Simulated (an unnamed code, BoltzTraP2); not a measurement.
# AlGaP2: band edges, effective masses and transport

Wanted: the gap, valleys, effective masses and constant-relaxation-time transport of AlGaP2.

Main program and level: unnamed code; DFT PBEsol, scalar-relativistic, plane waves, PAW.

**1. The structure**

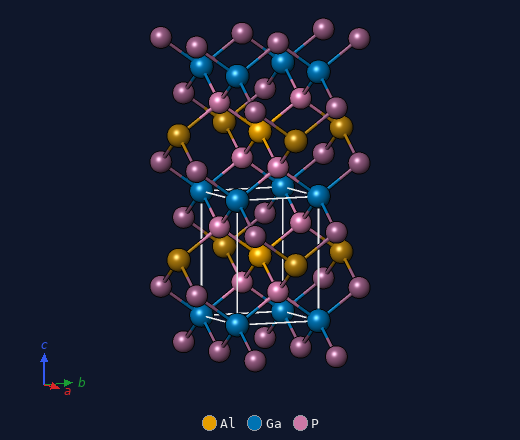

Start, viewed slightly off an axis; aluminium orange, gallium blue, phosphorus pink. 1×1×2 cells are drawn. Some periodic images of atoms are drawn too.

**2. A first look on a coarse mesh**

A cheap first run: it tells metal from semiconductor and sets the mesh and the occupations of what follows.

input.yaml

```yaml
crystal:
  lattice:
    - [3.865492, 0.0, 0.0]
    - [0.0, 3.865492, 0.0]
    - [0.0, 0.0, 5.455608]
  atoms:
    - { symbol: Al, position: [0.5, 0.5, 0.5] }
    - { symbol: Ga, position: [0.0, 0.0, 0.0] }
    - { symbol: P, position: [0.0, 0.5, 0.250391] }
    - { symbol: P, position: [0.5, 0.0, 0.749609] }
kpoints:
  mp_grid: { grid: [6, 6, 4] }
hamiltonian:
  xc: pbesol
scf:
  occupations: { method: gaussian, width: 0.1 }
output:
  forces: true
  stress: true
  eigenvalues: true
```

On the command line:

```
$ dft run input.yaml --threads 2 --pin off --max-ram 5120MiB --backend cpu --events-out ev --progress --plain --runs-dir out
```

Numbers of over 12 decimals in the logs are rounded to 6 here.

Log:

```text
Engine: dft, x86_64-unknown-linux-gnu
Pseudopotentials: kind: paw
Pseudopotential: Al, paw, valence charge 3, recommended cutoff 420 eV (normal), Al.paw
Pseudopotential: Ga, paw, valence charge 13, recommended cutoff 420 eV (normal), Ga.paw
Pseudopotential: P, paw, valence charge 5, recommended cutoff 420 eV (normal), P.paw
Functional definition: PBEsol
  exchange = pbesol_x
  correlation = pbesol_c
Crystal: 4 atoms, lattice volume = 81.518 Å³
Basis set: ecut = 420 eV, 1611 PW (Γ), exchange–correlation on 54×54×80 points (8 copies of the dense FFT grid, shifted against one another)
Bands: 17, of which v1, the nominal top of the filled ones, is band 13 counted from 1 (12 counted from 0)
Symmetry: 8 space group operations
Space group: P-4m2 (ITA 115), of the structure as read, at distance tolerance 4.3e-5 Å
k-points: 30 of 144 (time reversal used)
Non-local potential: Al, projectors of the file, l = 0: 2, l = 1: 2, l = 2: 1
Non-local potential: Ga, projectors of the file, l = 0: 2, l = 1: 2, l = 2: 3, l = 3: 1
Non-local potential: P, projectors of the file, l = 0: 2, l = 1: 2, l = 2: 2
PAW form: soft (Blöchl's): semilocal exchange-correlation on the pseudo side does not see the compensation charge
PAW frozen core: Al, regenerated for the run's functional, and the local potential with it (the file was generated under x = pbe(κ = 0.804, μ = 0.219515), c = pbe(β = 0.066725))
PAW frozen core: Ga, regenerated for the run's functional, and the local potential with it (the file was generated under x = pbe(κ = 0.804, μ = 0.219515), c = pbe(β = 0.066725))
PAW frozen core: P, regenerated for the run's functional, and the local potential with it (the file was generated under x = pbe(κ = 0.804, μ = 0.219515), c = pbe(β = 0.066725))
PAW one-centre angular grid: Al, 110 points (default); XC on 64 Gauss nodes
PAW one-centre angular grid: Ga, 590 points (default); XC on 64 Gauss nodes
PAW one-centre angular grid: P, 110 points (default); XC on 64 Gauss nodes
Initial density: superposition of atomic densities (neutral atoms: chi_scale 0, normalization atom), corrected by the library's trained network
Initial wavefunctions: pseudopotential atomic-orbital guess
Functional: x = pbesol(κ = 0.804, μ = 0.123457), c = pbesol(β = 0.046)
SCF iter   1: F=—  HF=-5749.776463 eV  |F-HF|=—  |Δ(HF+E_count)|=         —  Δρ=4.10e-3  dr2=2.24e-2  ethr=1.77e-3  ⟨swp⟩=6.8  Hψ=3101  notcnv=0
preconditioner: auto → none  [insulator: Δε(μ)=1.428 eV  Ē_g=12.167 eV  σ=0.100 eV  W_gap=1.00  n_scr=14 (ndim 8)  ℏωp=21.0 eV  f_vac=0.000  D(μ)=0.00/eV (n_scr^D=0)  ε∞_Penn≈4.0]
SCF iter   2: F=—  HF=-5749.767740 eV  |F-HF|=—  |Δ(HF+E_count)|=   8.72e-3  Δρ=1.31e-3  dr2=1.27e-3  ethr=8.61e-5  ⟨swp⟩=2.7  Hψ=1170  notcnv=0
SCF iter   3: F=—  HF=-5749.767620 eV  |F-HF|=—  |Δ(HF+E_count)|=   1.20e-4  Δρ=4.63e-4  dr2=2.08e-4  ethr=4.87e-6  ⟨swp⟩=2.0  Hψ=900  notcnv=0
SCF iter   4: F=—  HF=-5749.767620 eV  |F-HF|=—  |Δ(HF+E_count)|=   3.01e-7  Δρ=2.34e-4  dr2=6.03e-5  ethr=8.00e-7  ⟨swp⟩=2.0  Hψ=906  notcnv=0
SCF iter   5: F=—  HF=-5749.767615 eV  |F-HF|=—  |Δ(HF+E_count)|=   5.15e-6  Δρ=6.13e-5  dr2=5.08e-6  ethr=2.32e-7  ⟨swp⟩=2.0  Hψ=900  notcnv=0
SCF iter   6: F=—  HF=-5749.767614 eV  |F-HF|=—  |Δ(HF+E_count)|=   2.41e-7  Δρ=2.51e-5  dr2=3.90e-7  ethr=1.95e-8  ⟨swp⟩=2.4  Hψ=705  notcnv=0
SCF iter   7: F=-5749.767615 eV  HF=-5749.767615 eV  |F-HF|=1.10e-8  |Δ(HF+E_count)|=   1.90e-7  Δρ=4.71e-6  dr2=1.26e-8  ethr=3.85e-10  ⟨swp⟩=7.6  Hψ=2584  notcnv=0
SCF 1 converged in 7 iterations: F = -5749.767615 eV  dr2 = 1.26e-8
  greatest PAW one-centre occupation: 0.994 electrons in one spin orbital (limit 2), on the Ga atom at site 1 (counted from 0), in its partial waves of l = 2
SCF converged after 7 iterations
Free energy (F): -5749.767615 eV
Harris-Foulkes:  -5749.767615 eV  (|F-HF|=1.10e-8)
Internal energy: -5749.767615 eV  (E = F + TS)
E sigma→0 (E₀):  -5749.767615 eV
Fermi energy:    6.681848 eV
--- Per-component energies (eV) ---
  E_band       = -65.102996
  E_kinetic    = 279.526993
  E_local      = -2586.599978  (includes V_loc(G=0)·N_el)
  E_nonlocal   = 505.166728
  E_hartree    = 1188.191614
  E_xc         = -230.020978
  E_vxc        = -208.780235  (∫ρ·V_xc dr)
  E_paw        = -3513.011790  (= ΣΔE_a)
  E_vpaw       = -430.799031  (= ΣTr[D̂ρ^β])
  E_aug_tail   = -0.000108  (compensation charges beyond the density's cutoff)
  E_ewald      = -1393.994407
  E_core_change = 0.974309  (= ΣΔE_core)
  E_smearing   = -0.000000  (= −TS)
  E_closure    = -0.000000  (closes the sum)
  Σ components = -5749.767615   (vs F -5749.767615, Δ=0.00e0)
--- Forces (eV/Å), atoms counted from 1 ---
  atom   1  Al    -0.00000000     0.00000000     0.00000000
  atom   2  Ga    -0.00000000     0.00000000     0.00000000
  atom   3  P      0.00000000     0.00000000    -0.05069200
  atom   4  P      0.00000000     0.00000000     0.05069200
  max |Σ_I F_I| component: 6.94e-17 eV/Å
--- Stress (GPa, compression-positive) ---
       -0.301649       0.000000      -0.000000
        0.000000      -0.301649       0.000000
       -0.000000       0.000000      -0.361237
  P = ⅓ Tr σ = -0.3215 GPa (-3.215 kbar)
--- Band table (eV; the first three rows and the last of 30) ---
  k-point 0: bands = [... 9 lower, 3.5299, 5.8895, 5.9384, 5.9384, 7.4906, 7.6921, 8.6715, 10.0969]
  k-point 1: bands = [... 9 lower, 3.7638, 4.6282, 5.3833, 5.3833, 7.5840, 8.4683, 9.4038, 9.7688]
  k-point 2: bands = [... 9 lower, 4.3168, 4.3168, 4.5748, 4.5748, 8.1428, 8.5140, 9.7534, 9.7834]
  k-point 29: bands = [... 9 lower, 2.4256, 2.6555, 2.7935, 2.7935, 10.3293, 10.3293, 11.0060, 11.6004]
```

Wall time 1.6 s (2 threads of INTEL XEON PLATINUM 8581C at 2.30GHz (Emerald Rapids), shared host); peak memory 0.44 GiB.

In the SCF lines HF is the Harris–Foulkes energy and dr2 the Hartree energy of the density residual, in eV; the loop may stop once dr2 is under the threshold and the program's other checks hold. Hψ counts applications of the Hamiltonian.

A gap read on the k-mesh alone can miss the band edges.

Numbers from this step:

| Property | Result |
| --- | --- |
| free energy | -5749.7676 eV |
| pressure | -0.3215 GPa |
| energy per atom | -1437.4419 eV |
| volume per atom | 20.38 Å³ |
| VBM k | 0, 0, 0 |
| CBM k | -0.5, -0.5, 0 |
| gap on the ground-state mesh | 1.487 eV |
| direct gap on the ground-state mesh | 1.552 eV |

Force by atom:

| atom | x (eV/Å) | y (eV/Å) | z (eV/Å) | size |
| --- | --- | --- | --- | --- |
| Al1 | 0.0000 | 0.0000 | 0.0000 | 0.0000 |
| Ga2 | 0.0000 | 0.0000 | 0.0000 | 0.0000 |
| P3 | 0.0000 | 0.0000 | -0.0507 | 0.0507 |
| P4 | 0.0000 | 0.0000 | 0.0507 | 0.0507 |

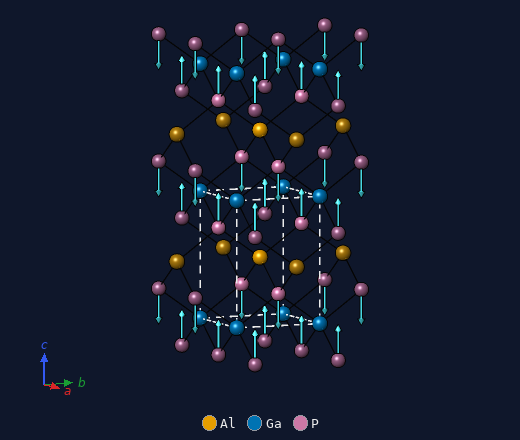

Force as arrows, the longest 0.0507 eV/Å. 1×1×2 cells are drawn. Some periodic images of atoms are drawn too.

The cell starts near rest (-0.3 GPa), and the mesh shows a gap of 1.49 eV.

**3. Relaxing the structure**

Gaps and masses hang on the geometry, which is therefore relaxed at this level first.

input.yaml, the sections that differ from step 2:

```yaml
kpoints:
  mp_grid: { grid: [8, 8, 6] }
scf:
  occupations: { method: gaussian, width: 0.02 }
output:
  forces: true
  stress: true
  eigenvalues: true
  write_density: true
  write_potential: true
  elf: true
  volumetric_format: npy
relax:
  adjacent_minimum: "off"
  f_tol: 0.005
  max_steps: 80
  cell: { stress_tol: 0.05 }
# crystal, hamiltonian: as in step 2
```

Log:

```text
[...]
Crystal: 4 atoms, lattice volume = 81.518 Å³
Basis set: ecut = 420 eV, 1611 PW (Γ), exchange–correlation on 54×54×80 points (8 copies of the dense FFT grid, shifted against one another)
Bands: 17, of which v1, the nominal top of the filled ones, is band 13 counted from 1 (12 counted from 0)
Symmetry: 8 space group operations
[...]
k-points: 60 of 384 (time reversal used)
[...]
SCF iter   1: F=—  HF=-5749.784537 eV  |F-HF|=—  |Δ(HF+E_count)|=         —  Δρ=4.20e-3  dr2=2.35e-2  ethr=1.77e-3  ⟨swp⟩=7.4  Hψ=6534  notcnv=0
[...]
SCF iter   7: F=-5749.775355 eV  HF=-5749.775355 eV  |F-HF|=1.18e-8  |Δ(HF+E_count)|=   1.94e-7  Δρ=4.92e-6  dr2=1.37e-8  ethr=3.85e-10  ⟨swp⟩=11.4  Hψ=7669  notcnv=0
SCF 1 converged in 7 iterations: F = -5749.775355 eV  dr2 = 1.37e-8
[...]
relax step   1: F+E_penalty+E_count = -5749.77535510 eV  Δ(F+E_penalty+E_count) = +0.000e0 eV  max|allowed force component| = 5.254e-2 eV/Å  Δτ_max = 0.0000 Å  P = -0.329 GPa  Ω = 81.518 Å³  (7 SCF iters, dr2 threshold 1.00e-7 eV, accepted)
Crystal: 4 atoms, lattice volume = 81.283 Å³
[...]
iter 1 solved again at ethr=2.21e-7 eV; its pass at ethr=3.10e-3 eV (dr2=5.75e-5 eV) is discarded
[...]
SCF iter   4: F=-5749.775920 eV  HF=-5749.775920 eV  |F-HF|=1.32e-7  |Δ(HF+E_count)|=   4.16e-7  Δρ=1.38e-5  dr2=2.07e-7  ethr=1.15e-9  ⟨swp⟩=10.1  Hψ=8542  notcnv=0
SCF 2 converged in 4 iterations: F = -5749.775920 eV  dr2 = 2.07e-7
relax step   2: F+E_penalty+E_count = -5749.77591979 eV  Δ(F+E_penalty+E_count) = -5.647e-4 eV  max|allowed force component| = 9.128e-3 eV/Å  Δτ_max = 0.0032 Å  P = -0.088 GPa  Ω = 81.283 Å³  energy of the carried Pulay correction = +5.314e-5 eV  (4 SCF iters, dr2 threshold 2.99e-7 eV, accepted)
Crystal: 4 atoms, lattice volume = 81.199 Å³
[...]
SCF iter   4: F=-5749.775969 eV  HF=-5749.775969 eV  |F-HF|=6.86e-9  |Δ(HF+E_count)|=   6.92e-9  Δρ=2.63e-6  dr2=1.03e-8  ethr=8.43e-11  ⟨swp⟩=9.4  Hψ=8357  notcnv=0
SCF 3 converged in 4 iterations: F = -5749.775969 eV  dr2 = 1.03e-8
  Residual-converged pass: ⟨swp⟩=1.1  Hψ=1275  notcnv=0  max |occ|·‖R‖ = 7.1e-9 eV (tolerance 1.0e-8 eV)  dr2=1.03e-8  dr2_onsite=1.25e-9  max |Δocc| = 0.0e0
relax step   3: F+E_penalty+E_count = -5749.77596917 eV  Δ(F+E_penalty+E_count) = -4.938e-5 eV  max|allowed force component| = 1.520e-4 eV/Å  Δτ_max = 0.0007 Å  P = -0.000 GPa  Ω = 81.199 Å³  energy of the carried Pulay correction = +7.206e-5 eV  (4 SCF iters, dr2 threshold 2.19e-8 eV, accepted)
[...]
SCF iter   1: F=—  HF=-5749.775898 eV  |F-HF|=—  |Δ(HF+E_count)|=         —  Δρ=4.64e-6  dr2=1.23e-8  ethr=3.98e-7  ⟨swp⟩=3.3  Hψ=9283  notcnv=0
eigensolver tolerance schedule: the retry pair's looser diagonalisation over-reported the residual by 8451.23 of it (diagonalisation noise at an unbounded share of the residual, at the tolerance the schedule requests for it); recorded, not acted on — ethr = c·dr2/N_el stays at c = 1.0e-1
[...]
SCF iter   2: F=—  HF=-5749.775896 eV  |F-HF|=—  |Δ(HF+E_count)|=   2.49e-6  Δρ=2.78e-6  dr2=3.20e-9  ethr=4.71e-11  ⟨swp⟩=3.3  Hψ=2567  notcnv=0
[...]
SCF iter   5: F=-5749.775896 eV  HF=-5749.775896 eV  |F-HF|=8.19e-12  |Δ(HF+E_count)|=  3.91e-11  Δρ=1.15e-7  dr2=1.48e-11  ethr=1.00e-12  ⟨swp⟩=8.1  Hψ=5871  notcnv=0
SCF 4 converged in 5 iterations: F = -5749.775896 eV  dr2 = 1.48e-11
relax step   4: F+E_penalty+E_count = -5749.77589588 eV  Δ(F+E_penalty+E_count) = +7.329e-5 eV  max|allowed force component| = 1.117e-4 eV/Å  Δτ_max = 0.0000 Å  P = -0.001 GPa  Ω = 81.199 Å³  stress off target by 2.40e-3 GPa  SCF on the basis re-selected at this cell (its energy is not comparable with the rows above)  (5 SCF iters)
basis re-selected at this cell: Δ(F+E_penalty+E_count) = +7.329e-5 eV, ΔP = -0.001 GPa vs the last step (what re-selecting the basis moved, of the pressure what is left beyond the Pulay correction that the steps carried, after the strain that the cell walked since its last selection, with what the two solves' SCF thresholds leave and, on support functions, any second-order correction that the steps lacked; it is no m [...]
SCF converged after 5 iterations
Free energy (F): -5749.775896 eV
[...]
Internal energy: -5749.775896 eV  (E = F + TS)
E sigma→0 (E₀):  -5749.775896 eV
Fermi energy:    6.721190 eV
[...]
--- Forces (eV/Å), atoms counted from 1 ---
  atom   1  Al    -0.00000000     0.00000000     0.00000000
  atom   2  Ga     0.00000000     0.00000000     0.00000000
  atom   3  P      0.00000000    -0.00000000     0.00011167
  atom   4  P     -0.00000000    -0.00000000    -0.00011167
  max |Σ_I F_I| component: 1.73e-17 eV/Å
--- Stress (GPa, compression-positive) ---
       -0.000554       0.000000      -0.000000
        0.000000      -0.000554      -0.000000
       -0.000000      -0.000000      -0.002396
  P = ⅓ Tr σ = -0.0012 GPa (-0.012 kbar)
--- Band table (eV; the first three rows and the last of 60) ---
  k-point 0: bands = [... 9 lower, 3.5660, 5.9352, 5.9830, 5.9830, 7.5242, 7.7459, 8.7393, 10.1428]
  k-point 1: bands = [... 9 lower, 3.6710, 5.2597, 5.7058, 5.7058, 7.5133, 8.1882, 9.3025, 9.8216]
  k-point 2: bands = [... 9 lower, 3.9757, 4.0515, 5.1162, 5.1162, 7.8087, 8.8775, 9.1306, 10.1719]
  k-point 59: bands = [... 9 lower, 2.4535, 2.6806, 2.8204, 2.8204, 10.3643, 10.3643, 11.0757, 11.6398]
--- Relaxed structure (3 steps of the walk, 3 accepted, 1 SCFs on fresh bases) ---
  F+E_penalty+E_count = -5749.77589588 eV   max|allowed force component| = 1.117e-4 eV/Å   (the final SCF, on the basis selected at the relaxed cell)
  cell:  # Å, volume = 81.1992 Å³
    - [3.859082, 0.0, 0]
    - [0.0, 3.859082, 0.0]
    - [0, 0.0, 5.452348]
  atoms:
    - { symbol: Al, position: [0.5, 0.5, 0.500000] }
    - { symbol: Ga, position: [0, 0.0, 0] }
    - { symbol: P, position: [0, 0.5, 0.249678] }
    - { symbol: P, position: [0.5, 0.0, 0.750322] }
```

Elapsed: 14 s, on 2 threads; peak memory 0.51 GiB; 27 s of CPU time.

Step by step:

| step | energy less that of the first step (eV) | largest force component (eV/Å) | pressure (GPa) | volume (Å³) |
| --- | --- | --- | --- | --- |
| 1 | 0.0000 | 0.0525 | -0.33 | 81.52 |
| 2 | -0.0006 | 0.0091 | -0.09 | 81.28 |
| 3 | -0.0006 | 0.0002 | 0.00 | 81.20 |
| 4* | -0.0005 | 0.0001 | 0.00 | 81.20 |

Relaxation steps marked * repeat the geometry before them on a plane-wave basis chosen anew for their cell, so energy and pressure can jump there.

The run keeps the 8 symmetry operations that it works with, so distortions that break them were not tested.

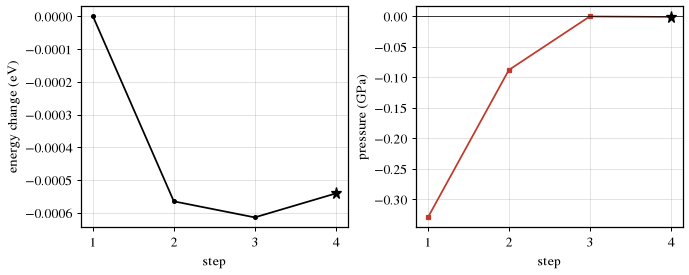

Energy and pressure along the relaxation. Stars mark steps on a basis chosen anew.

| conventional cell, symmetrised | before | after | change |
| --- | --- | --- | --- |
| a (Å) | 3.865 | 3.859 | -0.2 % |
| b (Å) | 3.865 | 3.859 | -0.2 % |
| c (Å) | 5.456 | 5.452 | -0.1 % |
| volume (Å³/atom) | 20.38 | 20.30 | -0.4 % |

The relaxed structure:

```xyz
4
Lattice="3.8591 0.0000 0.0000 0.0000 3.8591 0.0000 0.0000 0.0000 5.4523" Properties=species:S:1:pos:R:3 pbc="T T T"
Al    1.9295    1.9295    2.7262
Ga    0.0000    0.0000    0.0000
P     0.0000    1.9295    1.3613
P     1.9295    0.0000    4.0910
```

This step gave:

```yaml
free_energy: -5749.7759 eV
pressure: -0.001168 GPa
energy_per_atom: -1437.4440 eV
volume_per_atom: 20.30 Å³
gap_on_the_ground_state_mesh: 1.476 eV
direct_gap_on_the_ground_state_mesh: 1.541 eV
```

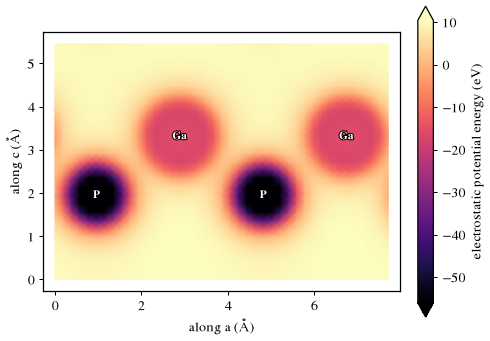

Electrostatic potential energy in the ac plane at fractional y = 0.000, with atoms of Ga and P within 0.2 Å of it. With pseudopotentials it is smooth inside the atoms' cores, unlike the true potential. The map starts off the cell's origin, so that atoms lie inside it.

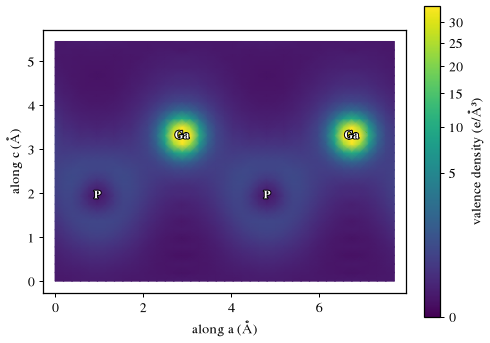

Valence density in the ac plane at fractional y = 0.000, with atoms of Ga and P within 0.2 Å of it. It is the smooth field of the valence electrons, not physical close to the nuclei. The map starts off the cell's origin, so that atoms lie inside it. The colour scale is stretched toward low values.

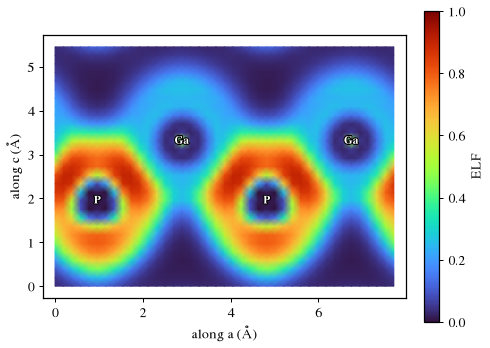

ELF in the ac plane at fractional y = 0.000, with atoms of Ga and P within 0.2 Å of it. It is the smooth field of the valence electrons, not physical close to the nuclei. The map starts off the cell's origin, so that atoms lie inside it.

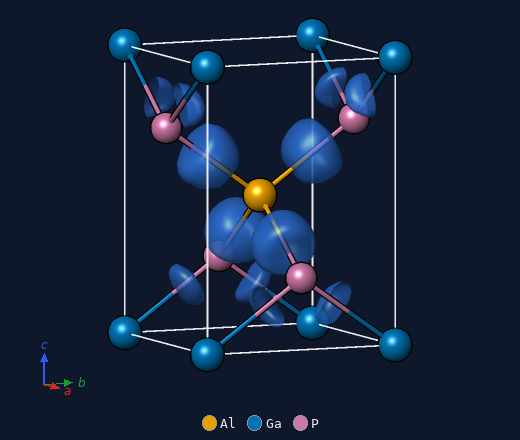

Surface of ELF = 0.85.

The cell shrank by 0.4 % in volume.

[end of part 1 of 3]

[Launcher and loader lines and one remark on files are left out of these logs.]

[Logs are printed without paths, hosts, clocks, repeated set-up lines and the standing remarks that a program may print on its own settings, such as how far it seeks lower states.]

[Hosts, paths, dates, database ids (printed as entryN), source tags and the programs' standing remarks are cut or masked in the printed files.]
